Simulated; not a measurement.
## Single-point calculation of Si

The run: single-point calculation of Si (P6₃/mmc, 4 atoms in the cell). Method and program: DFT, PBEsol, paw_fr, spin-orbit coupling.

The structure derives from a Materials Project entry. Figures and captions count atoms from 1; the log counts them from 0 in places.

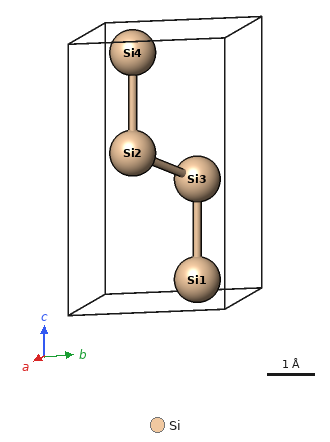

The input geometry (ball-and-stick view of the cell of the calculation, seen slightly off an axis; atoms are numbered from 1 in the order of the input). Near neighbours in the crystal (not all of them lie inside the picture): Si has 4 Si at 2.17 to 2.18 Å.

The input:
```yaml
crystal:
  lattice:
    - [3.5257440347, 0.0, 0.0]
    - [-1.7628720173, 3.0533839013, 0.0]
    - [0.0, 0.0, 5.8949480752]
  atoms:
    - { symbol: Si, position: [0.3333333333, 0.6666666667, 0.0648116366] }
    - { symbol: Si, position: [0.6666666667, 0.3333333333, 0.5648116366] }
    - { symbol: Si, position: [0.3333333333, 0.6666666667, 0.4351883634] }
    - { symbol: Si, position: [0.6666666667, 0.3333333333, 0.9351883634] }
basis:
  ecutwfc: 420
kpoints:
  mp_grid: { grid: [12, 12, 8] }
hamiltonian:
  xc: pbesol
  pseudopotentials: { kind: paw_fr }
scf:
  occupations: { method: gaussian, width: 0.01 }
  initial_density: { chi_scale: 0.0 }
output:
  forces: true
  eigenvalues: true
  stress: true
accuracy: low
magnetization:
  noncollinear: true
  spin_orbit: true
```

Run as:
```bash
dft run input.yaml --threads 1 --pin off --max-ram 3072MiB --backend cpu --events-out ev --progress --plain --runs-dir out
```

What the program printed:
```
Engine: dft, aarch64-unknown-linux-gnu
Pseudopotentials: kind: paw_fr
Pseudopotential: Si, paw_fr, valence charge 4, recommended cutoff 420 eV (normal), Si.paw#standard-fr
Functional definition: PBEsol
  exchange = pbesol_x
  correlation = pbesol_c
non-collinear run that drives no moment, with spin-orbit: no starting moment large enough to seed its density (crystal.atoms[].spin), no starting occupations that ask for one, no magnetisation constraint and no magnetic field, so the semilocal B_xc is pinned to zero
Crystal: 4 atoms, lattice volume = 63.462 Å³
Basis set: ecut = 420 eV, 1237 PW (Γ), exchange–correlation on 48×48×80 points (8 copies of the dense FFT grid, shifted against one another)
Bands: 24, of which v1, the nominal top of the filled ones, is band 16 counted from 1 (15 counted from 0)
Symmetry: 24 space group operations + 24 with time reversal
Magnetic group: BNS 194.264 (UNI 1494), of the structure as read, at distance tolerance 4.0e-5 Å
k-points: 95 of 1152
Projection manifold: j_resolved (fully-relativistic pseudo-atomic orbitals)
Non-local potential: Si, projectors of the file, l = 0: 2, l = 1: 4, l = 2: 4
PAW form: soft (Blöchl's): semilocal exchange-correlation on the pseudo side does not see the compensation charge
PAW frozen core: Si, regenerated for the run's functional, and the local potential with it (the file was generated under x = pbe(κ = 0.804, μ = 0.2195149727645171), c = pbe(β = 0.06672455060314922))
PAW one-centre angular grid: Si, 110 points (default); XC on 64 Gauss nodes
Initial density: superposition of atomic densities (chi_scale 0, normalization cell)
Initial wavefunctions: pseudopotential atomic-orbital guess
Functional: x = pbesol(κ = 0.804, μ = 0.12345679012345678), c = pbesol(β = 0.046)
SCF iter   1: F=—  HF=-2485.194618 eV  |F-HF|=—  |Δ(HF+E_count)|=         —  Δρ=6.08e-2  dr2=2.13e0  dr2_m=0.00e0 (ungated)  ethr=3.10e-3  |M|=0.00e0 ∫|m|=0.00e0 μB  |m|>n=0.0e0 m-floor=0.0e0 τ_xc=0.0e0  β_m=0.30  ⟨swp⟩=7.1  Hψ=7430  notcnv=0
preconditioner: auto → none  [insulator: Δε(μ)=0.209 eV  Ē_g=8.851 eV  σ=0.010 eV  W_gap=1.00  n_scr=10 (ndim 8)  ℏωp=18.6 eV  f_vac=0.000  D(μ)=0.00/eV (n_scr^D=0)  ε∞_Penn≈5.4]
SCF iter   2: F=—  HF=-2484.703836 eV  |F-HF|=—  |Δ(HF+E_count)|=   4.91e-1  Δρ=3.86e-2  dr2=7.96e-1  dr2_m=0.00e0 (ungated)  ethr=3.10e-3  |M|=0.00e0 ∫|m|=0.00e0 μB  |m|>n=0.0e0 m-floor=0.0e0 τ_xc=0.0e0  β_m=0.54  ⟨swp⟩=3.0  Hψ=2495  notcnv=0  defer=292
SCF iter   3: F=—  HF=-2484.439060 eV  |F-HF|=—  |Δ(HF+E_count)|=   2.65e-1  Δρ=3.35e-3  dr2=4.74e-3  dr2_m=0.00e0 (ungated)  ethr=3.10e-3  |M|=0.00e0 ∫|m|=0.00e0 μB  |m|>n=0.0e0 m-floor=0.0e0 τ_xc=0.0e0  β_m=0.70  ⟨swp⟩=2.8  Hψ=1965  notcnv=0  defer=292
SCF iter   4: F=—  HF=-2484.438043 eV  |F-HF|=—  |Δ(HF+E_count)|=   1.02e-3  Δρ=3.36e-4  dr2=5.97e-5  dr2_m=0.00e0 (ungated)  ethr=2.96e-5  |M|=0.00e0 ∫|m|=0.00e0 μB  |m|>n=0.0e0 m-floor=0.0e0 τ_xc=0.0e0  β_m=0.71  ⟨swp⟩=2.9  Hψ=2048  notcnv=0  defer=294
SCF iter   5: F=—  HF=-2484.438036 eV  |F-HF|=—  |Δ(HF+E_count)|=   6.48e-6  Δρ=4.00e-5  dr2=3.94e-7  dr2_m=0.00e0 (ungated)  ethr=3.73e-7  |M|=0.00e0 ∫|m|=0.00e0 μB  |m|>n=0.0e0 m-floor=0.0e0 τ_xc=0.0e0  β_m=0.85  ⟨swp⟩=2.2  Hψ=1894  notcnv=0  defer=294
SCF iter   6: F=-2484.438036 eV  HF=-2484.438036 eV  |F-HF|=1.37e-8  |Δ(HF+E_count)|=   3.19e-7  Δρ=4.60e-6  dr2=1.94e-8  dr2_m=0.00e0 (ungated)  ethr=6.25e-10  |M|=0.00e0 ∫|m|=0.00e0 μB  |m|>n=0.0e0 m-floor=0.0e0 τ_xc=0.0e0  ⟨swp⟩=10.3  Hψ=6147  notcnv=0
SCF 1 converged in 6 iterations: F = -2484.438036 eV  dr2 = 1.94e-8
  greatest PAW one-centre occupation: 0.665 electrons in one spin orbital (limit 2), on the Si atom at site 3 (counted from 0), in its partial waves of l = 0
```

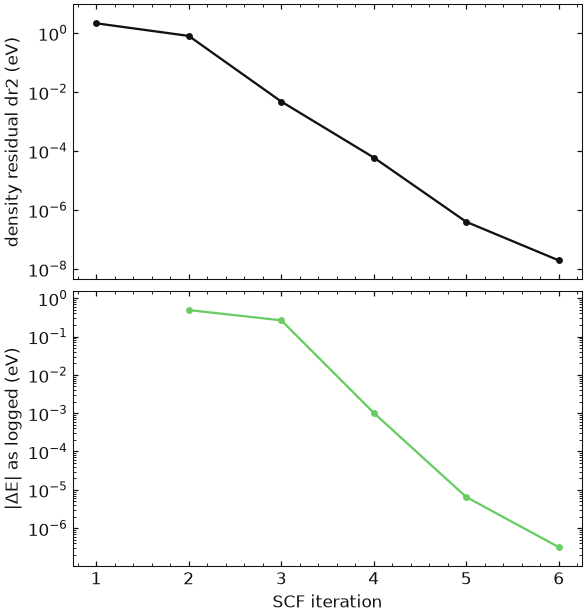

Convergence of the self-consistent field: density residual dr2 and size of the energy change against the SCF iteration. The residual falls at every step.

```
SCF converged after 6 iterations
Magnetization: |M| = 0.0000 μB,  M = (+0.0000, +0.0000, +0.0000) μB
Absolute magnetization: 0.0000 μB (∫|m|)
  site 0: m = (+0.0000, +0.0000, +0.0000) μB, |m| = 0.0000 μB  (R = 0.90 Å)
  site 1: m = (+0.0000, +0.0000, +0.0000) μB, |m| = 0.0000 μB  (R = 0.90 Å)
  site 2: m = (+0.0000, +0.0000, +0.0000) μB, |m| = 0.0000 μB  (R = 0.90 Å)
  site 3: m = (+0.0000, +0.0000, +0.0000) μB, |m| = 0.0000 μB  (R = 0.90 Å)
Free energy (F): -2484.438036 eV
Harris-Foulkes:  -2484.438036 eV  (|F-HF|=1.37e-8)
Internal energy: -2484.438018 eV  (E = F + TS)
E sigma→0 (E₀):  -2484.438027 eV
Entropy (-TS):   -0.000019 eV (-0.005 meV/atom)
Fermi energy:    9.143835 eV
--- Per-component energies (eV) ---
  E_band       = 48.810275
  E_kinetic    = 178.405138
  E_local      = -82.128745  (includes V_loc(G=0)·N_el)
  E_nonlocal   = 112.400185
  E_hartree    = 24.370935
  E_xc         = -226.511451
  E_vxc        = -197.183447  (∫ρ·V_xc dr)
  E_paw        = -1997.719367  (= ΣΔE_a)
  E_vpaw       = -11.424586  (= ΣTr[D̂ρ^β])
  E_aug_tail   = 0.000024  (compensation charges beyond the density's cutoff)
  E_ewald      = -493.381136
  E_core_change = 0.126399  (= ΣΔE_core)
  E_smearing   = -0.000019  (= −TS)
  E_closure    = 0.000000  (closes the sum)
  Σ components = -2484.438036   (vs F -2484.438036, Δ=0.00e0)
--- Forces (eV/Å), atoms counted from 1 ---
  atom   1  Si    -0.00000000    -0.00000000    -0.00004352
  atom   2  Si     0.00000000     0.00000000    -0.00004352
  atom   3  Si    -0.00000000    -0.00000000     0.00004352
  atom   4  Si     0.00000000     0.00000000     0.00004352
  max |Σ_I F_I| component: 3.82e-17 eV/Å
--- Stress (GPa, compression-positive) ---
       34.998871      -0.000000       0.000000
       -0.000000      34.998871       0.000000
        0.000000       0.000000      34.999154
  P = ⅓ Tr σ = 34.9990 GPa (349.990 kbar)
--- Band table (eV; the first three rows and the last of 95) ---
  k-point 0: bands = ["-4.8804", "-4.8804", "-1.9705", "-1.9705", "0.5033", "0.5033", "7.4557", "7.4557", "7.4921", "7.4921", "8.6084", "8.6084", "9.3539", "9.3539", "9.3927", "9.3927", "10.9886", "10.9886", "11.0568", "11.0568", "11.0792", "11.0792", "11.5198", "11.5198"]
  k-point 1: bands = ["-4.8197", "-4.8197", "-2.2573", "-2.2573", "0.9005", "0.9005", "7.5028", "7.5028", "7.5392", "7.5392", "8.0383", "8.0383", "9.2206", "9.2206", "9.2594", "9.2594", "11.0388", "11.0388", "11.1557", "11.1557", "11.1775", "11.1775", "11.7878", "11.7878"]
  k-point 2: bands = ["-4.6383", "-4.6383", "-2.8287", "-2.8287", "1.8016", "1.8016", "6.8513", "6.8513", "7.6424", "7.6424", "7.6789", "7.6789", "8.9047", "8.9047", "8.9429", "8.9429", "11.1856", "11.1856", "11.4005", "11.4005", "11.4212", "11.4212", "12.0362", "12.0362"]
  k-point 94: bands = ["-0.4591", "-0.4591", "-0.4554", "-0.4554", "0.8147", "0.8147", "0.8240", "0.8240", "3.3792", "3.3792", "3.3849", "3.3849", "6.7196", "6.7196", "6.7273", "6.7273", "10.6703", "10.6703", "10.6711", "10.6711", "12.3078", "12.3078", "12.3198", "12.3198"]
```

Results in brief:

| quantity | value |
| --- | --- |
| outcome | converged |
| space group (tolerance 0.01 Å) | P6₃/mmc (194) |
| electrons treated | 16 |
| free energy | −2484.4380 eV |
| Fermi energy | 9.144 eV |
| gap on the k-point mesh | none (metallic) |
| net moment of the cell | 0.00 μB |
| integrated absolute moment | 0.00 μB |
| pressure | 35.00 GPa |
| largest force (length of the vector) | under 0.001 eV/Å |
| hardware | 1 thread of Arm Neoverse V1, 24 GiB of memory available, shared host |
| wall time | 21 s |
| peak memory | 0.49 GiB |

Remarks:

Settings chosen away from the usual ones: accuracy set to low; scf.initial_density.chi_scale set to 0.0; hamiltonian.pseudopotentials set to {"kind": "paw_fr"}; magnetization set to {"noncollinear": true, "spin_orbit": true}. These settings are looser than, or depart from, a standard set-up, so the numbers are not reference values for this system. The input asks for low accuracy.
